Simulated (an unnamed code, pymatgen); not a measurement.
# Which functional gets the lattice constants of Mo₃Os right?

Mo₃Os in the cubic space group Pm3̄n, a = 4.968 Å, as measured (Journal of Low Temperature Physics 57, 529 (1984)). The cell and the atoms were relaxed at zero pressure with six functionals in the unnamed code.

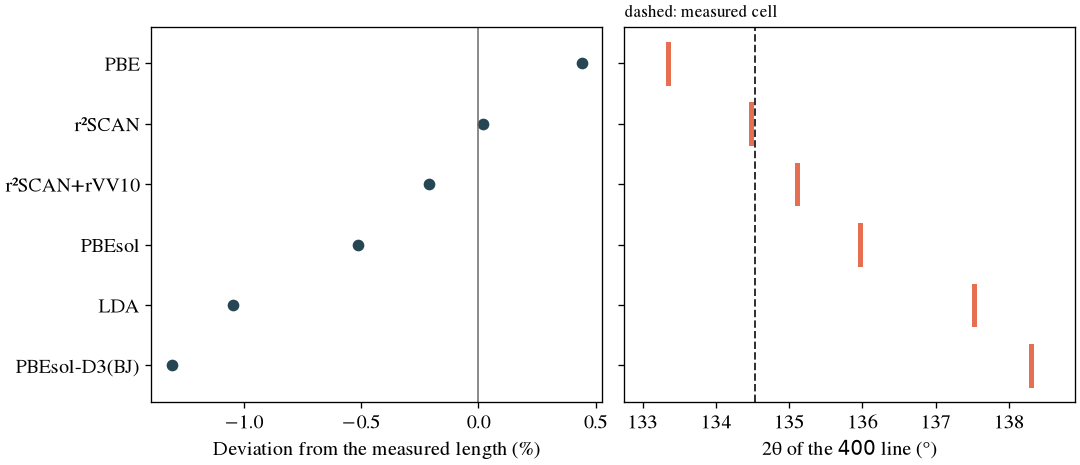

r²SCAN comes closest to the measured volume (+0.1 %); PBEsol-D3(BJ) gives the smallest cell (−3.9 %) and PBE the largest (+1.3 %). LDA, PBEsol and PBE follow in their usual order: LDA binds most strongly, PBE least. The dispersion correction in PBEsol-D3(BJ) makes the cell's volume 2.4 % smaller than with PBEsol alone. In a powder pattern that matters: with Cr Kα radiation (2.2910 Å) the (400) line stands at 134.53° for the measured cell and between 133.34° and 138.30° for the computed ones, a smaller cell giving the larger angle. The computed cells leave out thermal expansion and zero-point motion, which usually make a real cell slightly larger; the temperature of the measurement isn't recorded.

| functional | a (Å) | volume (%) |
| --- | --- | --- |
| measured | 4.968 |  |
| PBEsol-D3(BJ) | 4.903 | −3.9 |
| LDA | 4.916 | −3.1 |
| PBEsol | 4.942 | −1.5 |
| r²SCAN+rVV10 | 4.958 | −0.6 |
| r²SCAN | 4.969 | +0.1 |
| PBE | 4.990 | +1.3 |

Run times and hardware (Mo3Os), all on 4 threads of Arm Neoverse V1, shared host:

| program | run | level | atoms | k-mesh | cutoff | wall time |
| --- | --- | --- | --- | --- | --- | --- |
| pymatgen | X-ray powder pattern | – | – | – | – | 2 s |
| unnamed code | cell relaxation | PBEsol | 8 | 7×7×7 | 420 eV | 18 s |
| unnamed code | cell relaxation | PBE | 8 | 7×7×7 | 420 eV | 15 s |
| unnamed code | cell relaxation | LDA | 8 | 7×7×7 | 420 eV | 18 s |
| unnamed code | cell relaxation | r2SCAN | 8 | 7×7×7 | 500 eV | 24 s |
| unnamed code | cell relaxation | r2SCAN+rVV10 | 8 | 7×7×7 | 500 eV | 39 s |
| unnamed code | cell relaxation | PBEsol-D3(BJ) | 8 | 7×7×7 | 420 eV | 18 s |
